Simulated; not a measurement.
**TePb (Fm-3m): a band-gap study from PBE to G0W0 at the band limit**

Aim: a best estimate of the quasiparticle gap of TePb (Fm-3m), with each correction and its cost laid out.

Program: an electronic-structure code. Level of theory: density functionals, hybrids, G0W0, plane waves, PAW. Results are calculated unless marked as measured.

**Experimental background.**

- Gap 0.19 eV: direct gap at L; earlier experiment (Expt. column of Table 1); 4 K; bulk crystal (literature value) (quoted in “Electronic band structure of epitaxial PbTe (111) thin films observed by angle-resolved photoemission spectroscopy”, 2017, arxiv:1704.07516).

- Gap 0.32 eV: direct gap at L; earlier experiment (Expt. column of Table 1); 300 K; bulk crystal (literature value) (quoted in “Electronic band structure of epitaxial PbTe (111) thin films observed by angle-resolved photoemission spectroscopy”, 2017, arxiv:1704.07516).

- Gap 0.37 eV: thermally activated gap from Seebeck maximum; Seebeck coefficient maximum; bulk crystal (Bridgman-grown p-type crystal, maximum near 450-500 K) (“Site-Specific Contributions to the Band Inversion in a Topological Crystalline Insulator”, 2015, arxiv:1506.06328).

Most raw output is cut from this account.

In doubt: masses and optical values from hybrid runs of this build are listed as unsure (step 12), which bears on the screening that GW takes from such a start.

### 1. The starting structure

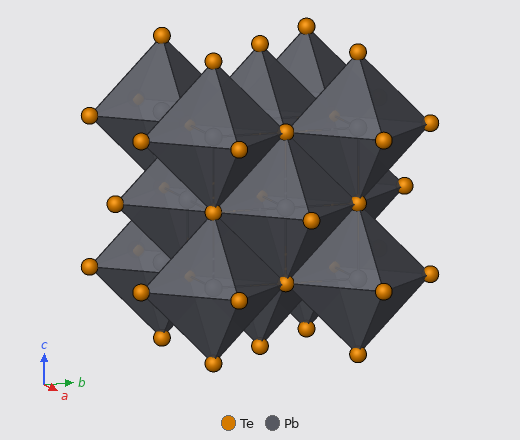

The cell as given, slightly off an axis (tellurium orange, lead dark grey). This picture shows the conventional cell, with its axes. Some periodic images of atoms are drawn too.

The cell and positions come from the Crystallography Open Database and are kept as given unless a step says otherwise. Spin-orbit coupling is left out unless a step names it. The default PAW set here is soft_2. Its files were made with PBE.

### 2. PBE bands

The cheap functional maps the bands first; the places of the edges decide which points the dearer methods must see.

This step: DFT, PBE, plane waves, PAW.

Input file input.yaml:

```yaml
crystal:
  lattice:
    - [0.0, 3.231, 3.231]
    - [3.231, 0.0, 3.231]
    - [3.231, 3.231, 0.0]
  atoms:
    - { symbol: Te, position: [0.5, 0.5, 0.5] }
    - { symbol: Pb, position: [0.0, 0.0, 0.0] }
kpoints:
  mp_grid: { grid: [6, 6, 6] }
  band_path:
    path:
      - [[0.0, 0.0, 0.0], [0.5, 0.0, 0.5], [0.625, 0.25, 0.625]]
      - [[0.375, 0.375, 0.75], [0.0, 0.0, 0.0], [0.5, 0.5, 0.5], [0.5, 0.25, 0.75], [0.5, 0.0, 0.5]]
    npoints: 10
hamiltonian:
  xc: pbe
scf:
  occupations: { method: fermi_dirac, width: 0.02 }
  n_extra_bands: 4
output:
  eigenvalues: true
  write_density: true
  write_potential: true
  elf: true
  volumetric_format: npy
```

Started as:

```console
dft run input.yaml --threads 3 --pin off --max-ram 92160MiB --backend cuda --events-out ev --progress --plain --runs-dir out --devices 1 --max-vram 13GiB  # rebuilt from the run's record
```

It took 3.5 s on 1 × NVIDIA H100 80GB HBM3 (shared by 6 runs) with 3 threads of AMD EPYC 7R13 (Zen 3), shared host; peak memory 0.94 GiB.

Numbers from this step:

```yaml
filled_bands: 15
gap: 0.7302 eV
valence_top_at: L
conduction_bottom_at: L
least_direct_gap: 0.7302 eV
```

The gap is direct, at (0.500, 0.500, 0.500).

Electronic bands along the path, in eV, zero at the top of the highest nominally filled band:

| point | band 12 | band 13 | band 14 | band 15 | band 16 | band 17 | band 18 | band 19 |
| --- | --- | --- | --- | --- | --- | --- | --- | --- |
| Γ | -5.59 | -1.35 | -1.35 | -1.35 | 4.07 | 4.07 | 4.07 | 5.81 |
| X | -7.29 | -4.50 | -2.81 | -2.81 | 3.29 | 5.47 | 5.47 | 6.70 |
| U | -7.96 | -4.12 | -2.31 | -2.08 | 3.57 | 3.78 | 5.13 | 5.94 |
| jump to K | -7.96 | -4.12 | -2.31 | -2.08 | 3.57 | 3.78 | 5.13 | 5.94 |
| Γ | -5.59 | -1.35 | -1.35 | -1.35 | 4.07 | 4.07 | 4.07 | 5.81 |
| L | -8.58 | -0.90 | -0.90 | 0.00 | 0.73 | 1.27 | 1.27 | 8.38 |
| W | -7.98 | -3.79 | -3.79 | -0.36 | 1.67 | 5.22 | 5.22 | 6.85 |
| X | -7.29 | -4.50 | -2.81 | -2.81 | 3.29 | 5.47 | 5.47 | 6.70 |

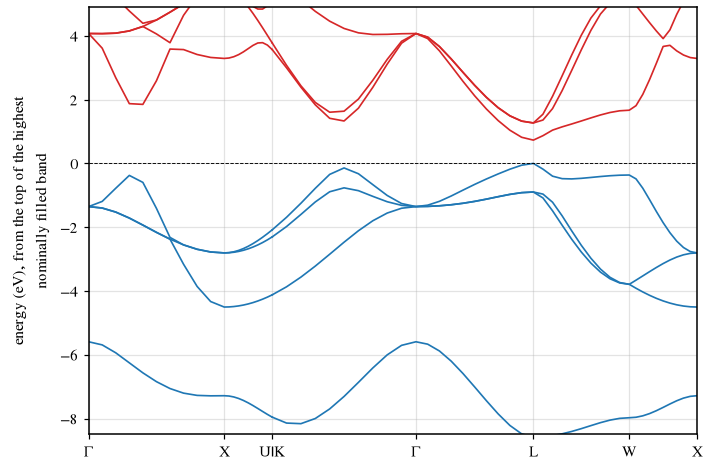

Electronic bands along the path; lines of filled and empty bands in two colours.

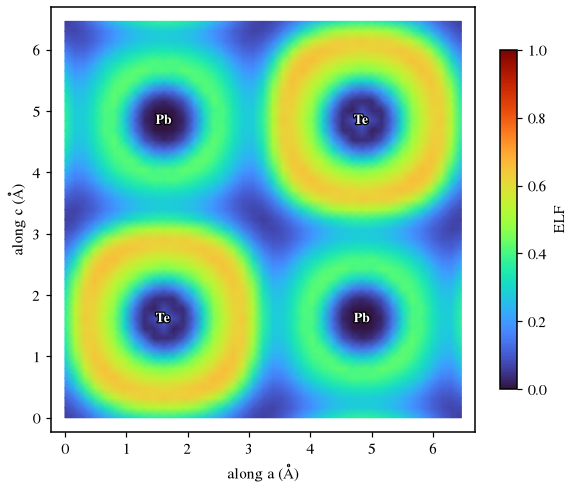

ELF in the ac plane of the conventional cell at fractional y = 0.000, with atoms of Te and Pb within 0.2 Å of it. It is the smooth field of the valence electrons, not physical close to the nuclei. The map starts off the cell's origin, so that atoms lie inside it.

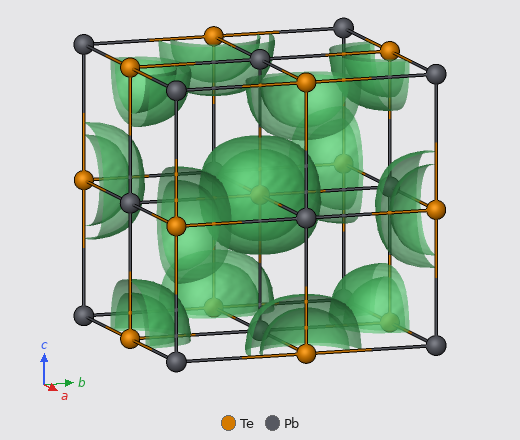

Surface of ELF = 0.59.

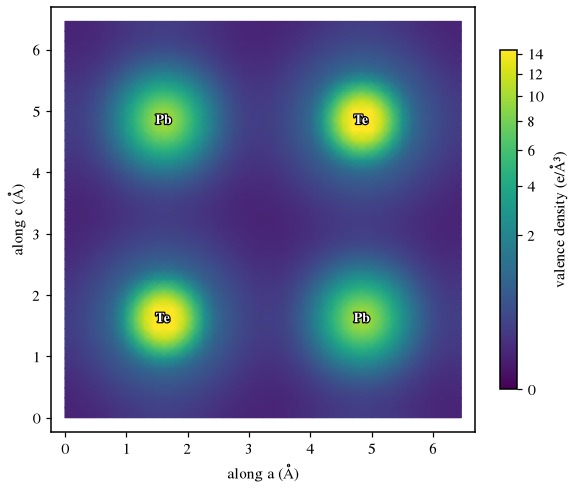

Valence density in the ac plane of the conventional cell at fractional y = 0.000, with atoms of Te and Pb within 0.2 Å of it. It is the smooth field of the valence electrons, not physical close to the nuclei. The map starts off the cell's origin, so that atoms lie inside it. The colour scale is stretched toward low values.

### 3. LDA

Another semilocal functional, at almost no cost, to see the spread among them.

This step: DFT, LDA, plane waves, PAW.

input.yaml, the sections that differ from step 2:

```yaml
kpoints:
  mp_grid: { grid: [6, 6, 6] }
  band_path:
    path:
      - [0.0, 0.0, 0.0]
      - [0.5, 0.0, 0.5]
      - [0.625, 0.25, 0.625]
      - [0.375, 0.375, 0.75]
      - [0.5, 0.5, 0.5]
      - [0.5, 0.25, 0.75]
    npoints: 1
hamiltonian:
  xc: lda
scf:
  occupations: { method: fixed }
  n_extra_bands: 4
# crystal, output: as in step 2
```

Elapsed: 3.8 s, on 1 × NVIDIA H100 80GB HBM3 (shared by 6 runs) with 3 threads; peak memory 0.91 GiB.

Numbers from this step:

| Property | Result |
| --- | --- |
| gap | 0.6505 eV |
| valence top at | L |
| conduction bottom at | L |
| least direct gap | 0.6505 eV |

The gap stands −0.08 eV against PBE.

### 4. PBE+SOC

Spin-orbit coupling can split or shift the edges; a non-collinear run measures by how much.

This step: DFT, PBE with spin-orbit coupling, plane waves, PAW.

input.yaml, the sections that differ from step 3:

```yaml
hamiltonian:
  xc: pbe
scf:
  occupations: { method: fermi_dirac, width: 0.02 }
  n_extra_bands: 8
magnetization:
  noncollinear: true
  spin_orbit: true
output:
  eigenvalues: true
# crystal, kpoints: as in step 3
```

Wall time 4.1 s (1 × NVIDIA H100 80GB HBM3 (shared by 6 runs) with 3 threads); peak memory 1.1 GiB.

This step gave:

```yaml
gap: 0.09278 eV
valence_top_at: L
conduction_bottom_at: L
least_direct_gap: 0.09278 eV
```

The gap by band count is 0.09 eV. The coupling has all but closed it or inverted the bands, so the difference from PBE may be no measure of the shift.

### 5. HSE06

HSE06 mixes in a quarter of exact exchange at short range. Exchange couples all pairs of k points, which makes a full band path dear, so levels are read on the mesh and at chosen points.

This step: DFT, HSE06, plane waves, PAW.

input.yaml, the sections that differ from step 4:

```yaml
kpoints:
  mp_grid: { grid: [4, 4, 4] }
  band_path:
    path:
      - [0.0, 0.0, 0.0]
      - [0.5, 0.0, 0.5]
      - [0.625, 0.25, 0.625]
      - [0.375, 0.375, 0.75]
      - [0.5, 0.5, 0.5]
      - [0.5, 0.25, 0.75]
    npoints: 1
hamiltonian:
  xc: hse06
scf:
  occupations: { method: fixed }
  n_extra_bands: 4
# crystal, output: as in step 4
# magnetization: removed
```

It took 7.6 s on 1 × NVIDIA H100 80GB HBM3 (shared by 6 runs) with 3 threads; peak memory 1.1 GiB; 13 s of CPU time.

Numbers from this step:

```yaml
gap: 1.118 eV
valence_top_at: L
conduction_bottom_at: L
least_direct_gap: 1.118 eV
```

The gap stands +0.39 eV against PBE.

### 6. PBE0

PBE0 keeps its quarter of exact exchange at all distances, which suits crystals with ε∞ near 4 best.

This step: DFT, PBE0, plane waves, PAW.

Changes to input.yaml since step 5:

```diff
@@ -20,3 +20,3 @@
 hamiltonian:
-  xc: hse06
+  xc: pbe0
 scf:
@@ -26 +26,5 @@
   eigenvalues: true
+  write_density: true
+  write_potential: true
+  elf: true
+  volumetric_format: npy
```

Wall time 11 s (1 × NVIDIA H100 80GB HBM3 (shared by 6 runs) with 3 threads); peak memory 1.1 GiB; 12 s of CPU time.

Numbers from this step:

```
gap                  : 1.702 eV
valence top at       : L
conduction bottom at : L
least direct gap     : 1.702 eV
```

The gap stands +0.97 eV against PBE.

### 7. DDH-PBE0

Here the share of exact exchange is set once to one over ε∞ of the semilocal ground state, the screening that GW applies at long range.

This step: DFT, dielectric-dependent PBE0 (fraction 1/eps_inf of PBE), plane waves, PAW.

input.yaml, the sections that differ from step 6:

```yaml
crystal:
  lattice:
    - [0.0, 3.231, 3.231]
    - [3.231, 0.0, 3.231]
    - [3.231, 3.231, 0.0]
  atoms:
    - { symbol: Te, position: [0.5, 0.5, 0.5] }
    - { symbol: Pb, position: [0.0, 0.0, 0.0] }
  host: atoms
hamiltonian:
  xc:
    exchange: pbe
    correlation: pbe
    exx: { coeff: inverse_dielectric }
output:
  eigenvalues: true
# kpoints, scf: as in step 6
```

Run time: 30 s. Hardware: 1 × NVIDIA H100 80GB HBM3 (shared by 6 runs) with 3 threads; peak memory 1.7 GiB.

This step gave:

| Property | Result |
| --- | --- |
| gap | 0.8586 eV |
| valence top at | L |
| conduction bottom at | L |
| least direct gap | 0.8586 eV |
| exact-exchange fraction | 0.03495 |

The gap stands +0.13 eV against PBE; the share of exchange is 0.035, one over an ε∞ of 28.6.

### 8. Dielectric tensor

The response to a uniform field gives ε∞, a yardstick for the screening that GW builds on its mesh.

This step: dielectric response by perturbation theory, PBE, plane waves, PAW.

Input file input.yaml:

```yaml
crystal:
  lattice:
    - [0.0, 3.231, 3.231]
    - [3.231, 0.0, 3.231]
    - [3.231, 3.231, 0.0]
  atoms:
    - { symbol: Te, position: [0.5, 0.5, 0.5] }
    - { symbol: Pb, position: [0.0, 0.0, 0.0] }
kpoints:
  mp_grid: { grid: [6, 6, 6] }
hamiltonian:
  xc: pbe
scf:
  occupations: { method: fixed }
dielectric: {}
```

Run time: 34 s. Hardware: 1 × NVIDIA H100 80GB HBM3 (shared by 6 runs) with 3 threads; peak memory 1.7 GiB; 46 s of CPU time.

This step gave:

- stated error of ε∞: 0.15

One over ε∞ averages 0.04, well under the quarter of exact exchange in PBE0, which by this rule of thumb may open the gap too far.

High-frequency dielectric tensor:

```
28.52  0.00  0.00
 0.00 28.52  0.00
 0.00  0.00 28.52
```

### 9. G0W0, 4×4×4 mesh, 71 empty bands, screening to 60 eV

Now the one-shot GW correction: screening in the RPA, then the self-energy of the levels asked for.

This step: G0W0 on PBE, plane waves, PAW.

input.yaml, the sections that differ from step 8:

```yaml
kpoints:
  mp_grid: { grid: [4, 4, 4] }
gw:
  n_empty_bands: 71
  ecut_chi: 60
  qp_bands: [v2, c2]
  qp_kpoints: band_edges
  screening: { model: contour_deformation }
# crystal, hamiltonian, scf: as in step 8
# dielectric: removed
```

Wall time 4.9 s (1 × NVIDIA H100 80GB HBM3 (shared by 6 runs) with 3 threads); peak memory 1.1 GiB; 5.4 s of CPU time.

Numbers from this step:

| Property | Result |
| --- | --- |
| bands summed | 86 |
| RPA ε∞ on this mesh (eigenvalues) | 39.09, 39.09, 39.09 |
| plane waves in the screening matrix | 65 |
| G0W0 gap on the mesh | 0.8272 eV |
| k of the valence top | 0, 0, -0.5 |
| k of the conduction bottom | 0, 0, -0.5 |
| starting gap on the mesh | 0.7297 eV |
| least direct G0W0 gap on the computed points | 0.8272 eV |

The gap on the mesh goes from 0.73 eV to 0.83 eV, a correction of +0.10 eV. Between the two edge states, bare exchange in place of the xc potential would open the gap by 4.15 eV, and correlation takes back 4.06 eV.

### 10. G0W0, 4×4×4 mesh, 201 empty bands, screening to 120 eV

Bands and screening cutoff are moved together, since each hides the error of the other.

Changes to input.yaml since step 9:

```diff
@@ -15,4 +15,4 @@
 gw:
-  n_empty_bands: 71
-  ecut_chi: 60
+  n_empty_bands: 201
+  ecut_chi: 120
   qp_bands: [v2, c2]
```

Elapsed: 7 s, on 1 × NVIDIA H100 80GB HBM3 (shared by 6 runs) with 3 threads; peak memory 1.1 GiB.

This step gave:

```
bands summed                                 : 216
RPA ε∞ on this mesh (eigenvalues)            : 39.10, 39.10, 39.10
plane waves in the screening matrix          : 181
G0W0 gap on the mesh                         : 0.9349 eV
k of the valence top                         : 0, 0, -0.5
k of the conduction bottom                   : 0, 0, -0.5
starting gap on the mesh                     : 0.7297 eV
least direct G0W0 gap on the computed points : 0.9349 eV
```

Against the run with 4×4×4 mesh, 71 empty bands, screening to 60 eV, the gap moves by +0.11 eV.

### 11. G0W0, 4×4×4 mesh, 433 empty bands, screening to 200 eV

Changes to input.yaml since step 10:

```diff
@@ -15,4 +15,4 @@
 gw:
-  n_empty_bands: 201
-  ecut_chi: 120
+  n_empty_bands: 433
+  ecut_chi: 200.0
   qp_bands: [v2, c2]
```

Elapsed: 7 s, on 1 × NVIDIA H100 80GB HBM3 (shared by 6 runs) with 3 threads; peak memory 1.4 GiB.

This step gave:

```yaml
bands_summed: 448
rpa_eps_infinity_on_this_mesh_eigenvalues: 39.06, 39.06, 39.06
plane_waves_in_the_screening_matrix: 411
q_points_in_the_mesh: 64
g0w0_gap_on_the_mesh: 1.019 eV
k_of_the_valence_top: 0, 0, -0.5
k_of_the_conduction_bottom: 0, 0, -0.5
starting_gap_on_the_mesh: 0.7297 eV
z_at_the_valence_top: 0.7572
z_at_the_conduction_bottom: 0.7723
least_direct_g0w0_gap_on_the_computed_points: 1.019 eV
```

Against the run with 4×4×4 mesh, 201 empty bands, screening to 120 eV, the gap moves by +0.08 eV.

Limits: finite bands, cutoff and mesh; model gap, bands may invert with spin-orbit coupling; mesh may overstate the screening; no spin-orbit coupling; coarse k mesh. v1 is the top filled band, c1 the lowest empty one. Levels before and after the correction, in eV, zero at the valence-band top of each column:

```csv
,conduction bottom,valence top
Kohn-Sham,0.73,0.00
G0W0,1.02,0.00
```

|  | level | occupation | energy (eV) |
| --- | --- | --- | --- |
| Kohn-Sham | (0 0 -0.5) v2 | 2 | -0.895 |
| Kohn-Sham | (0 0 -0.5) v1 | 2 | 0.000 |
| Kohn-Sham | (0 0 -0.5) c1 | 0 | 0.730 |
| Kohn-Sham | (0 0 -0.5) c2 | 0 | 1.269 |
| G0W0 | (0 0 -0.5) v2 | 2 | -0.926 |
| G0W0 | (0 0 -0.5) v1 | 2 | 0.000 |
| G0W0 | (0 0 -0.5) c1 | 0 | 1.019 |
| G0W0 | (0 0 -0.5) c2 | 0 | 1.581 |

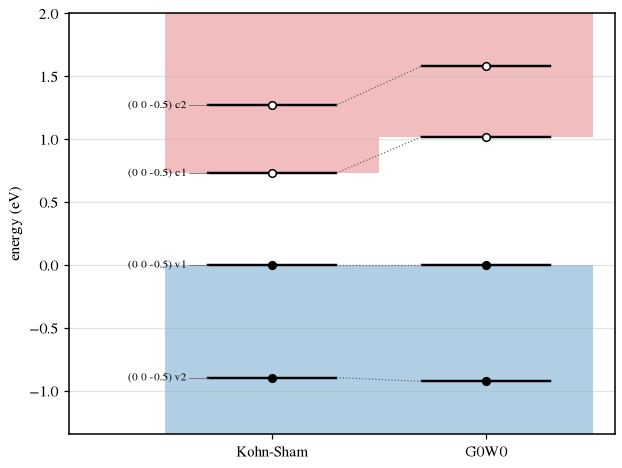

Levels before and after the correction. Shaded: valence and conduction bands. Filled marks are occupied levels, open marks empty ones.

The parts of the quasiparticle energy at the two band edges (eV; QP = start + Σx + Σc − Vxc):

```csv
run,edge,start,Σx,Σc,Vxc,Z,QP
86 bands,valence top,8.70,-15.41,0.90,-14.53,0.76,8.72
86 bands,conduction bottom,9.43,-8.04,-3.15,-11.32,0.77,9.55
216 bands,valence top,8.70,-15.41,0.54,-14.53,0.76,8.36
216 bands,conduction bottom,9.43,-8.04,-3.41,-11.32,0.77,9.29
448 bands,valence top,8.70,-15.41,0.36,-14.53,0.76,8.18
448 bands,conduction bottom,9.43,-8.04,-3.50,-11.32,0.77,9.20
```

### 12. G0W0@HSE06, 4×4×4 mesh, 201 empty bands, screening to 120 eV

The same correction from a different start measures what one shot leaves open. Bands and cutoff differ from the step before, so it is read against an earlier run that matches them.

This step: G0W0 on HSE06, plane waves, PAW.

Changes to input.yaml since step 11:

```diff
@@ -11,3 +11,3 @@
 hamiltonian:
-  xc: pbe
+  xc: hse06
 scf:
@@ -15,4 +15,4 @@
 gw:
-  n_empty_bands: 433
-  ecut_chi: 200.0
+  n_empty_bands: 201
+  ecut_chi: 120
   qp_bands: [v2, c2]
```

Elapsed: 17 s, on 1 × NVIDIA H100 80GB HBM3 (shared by 6 runs) with 3 threads; peak memory 1.3 GiB.

Numbers from this step:

```yaml
bands_summed: 216
rpa_eps_infinity_on_this_mesh_eigenvalues: 24.69, 24.69, 24.69
plane_waves_in_the_screening_matrix: 181
g0w0_gap_on_the_mesh: 1.092 eV
k_of_the_valence_top: 0, 0, -0.5
k_of_the_conduction_bottom: 0, 0, -0.5
starting_gap_on_the_mesh: 1.118 eV
least_direct_g0w0_gap_on_the_computed_points: 1.092 eV
```

Against the run with 4×4×4 mesh, 201 empty bands, screening to 120 eV on PBE, the gap moves by +0.16 eV, while the start moved by +0.39 eV.

### 13. G0W0@PBE, 4×4×4 mesh, 201 empty bands, screening to 120 eV, plasmon pole

A plasmon pole stands in for the full frequency dependence of the screening; this run shows what that costs in accuracy.

This step: G0W0 on PBE, plane waves, PAW.

Changes to input.yaml since step 12:

```diff
@@ -11,3 +11,3 @@
 hamiltonian:
-  xc: hse06
+  xc: pbe
 scf:
@@ -19,2 +19,2 @@
   qp_kpoints: band_edges
-  screening: { model: contour_deformation }
+  screening: { model: godby_needs }
```

It took 8.4 s on 1 × NVIDIA H100 80GB HBM3 (shared by 6 runs) with 3 threads; peak memory 1.2 GiB; 8.7 s of CPU time.

Numbers from this step:

* bands summed: 216
* plasmon-pole fit frequency: 24.76 eV
* RPA ε∞ on this mesh (eigenvalues): 39.10, 39.10, 39.10
* plane waves in the screening matrix: 181
* G0W0 gap on the mesh: 0.8825 eV
* k of the valence top: 0, 0, -0.5
* k of the conduction bottom: 0, 0, -0.5
* starting gap on the mesh: 0.7297 eV
* least direct G0W0 gap on the computed points: 0.8825 eV

Against the run with 4×4×4 mesh, 201 empty bands, screening to 120 eV, the gap moves by −0.05 eV.

(Continued in part 2 of 2.)

[Paths, hosts, dates, memory and timing lines, banners, echoed tables and standing remarks are left out of the program output.]

[Logs are printed without paths, hosts, clocks, repeated set-up lines and the standing remarks that a program may print on its own settings, such as how far it seeks lower states.]

[Runs of the session that timed out or met a known fault of the program may be left out.]

[Cells called generated may have been cut or substituted from an entry of the Crystallography Open Database or the Materials Project.]

[Hosts, paths, dates, database ids (printed as entryN), source tags and the programs' standing remarks are cut or masked in the printed files.]
